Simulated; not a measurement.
# Zr(100) seen layer by layer

A slab of Zr (space group P6₃/mmc) with (100) faces, 12 atomic planes thick (a = 3.232 Å and b = 5.147 Å in the plane). The left map weighs each state by its share in the outer layers of one face and the vacuum above them, the right one by its share in a slice in the middle. Computed with PBEsol (a plane-wave cutoff of 420 eV and 12 × 8 × 1 k-points). Zero is the Fermi level.

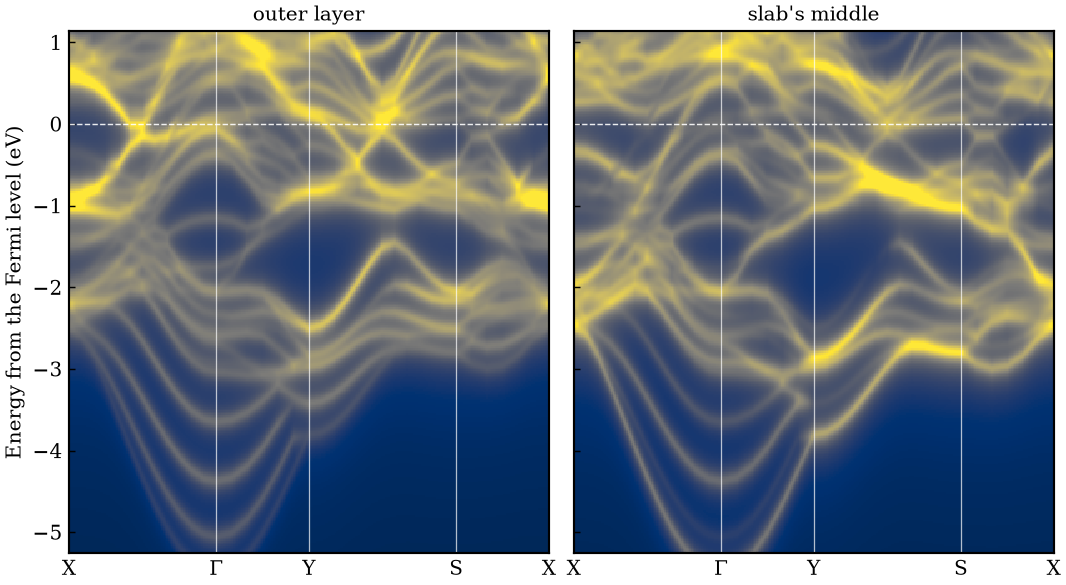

Some levels have almost nothing in the middle of the slab. At the labelled points these stand out:

| point | energy (eV) | weight in the two outer regions (%) | weight in the middle region (%) |
| --- | --- | --- | --- |
| X | −0.92 | 95 | 2 |
| X | 0.56 | 90 | 1 |
| X | −0.99 | 91 | 3 |

A surface state looks like this in a slab calculation. For comparison, half of all levels shown have more than 33 % of their weight in the outer regions and more than 19 % in the middle one. In a film of 12 planes other surface states can reach the middle too and so miss this list.

For this picture levels are drawn 180 meV wide (full width at half height), and joined by number between the computed points, so a crossing can look like a narrow gap; bright means much weight. Each panel has its own colour scale. Spin–orbit coupling is left out.

Cost of the run (SCF, states at listed k-points, fields at the nuclei and DOS, PBEsol, Zr, 12 atoms, k-mesh 12×8×1, cutoff 420 eV): 49 s of wall time on 4 threads of Intel Xeon 6975P-C (Granite Rapids), shared host.
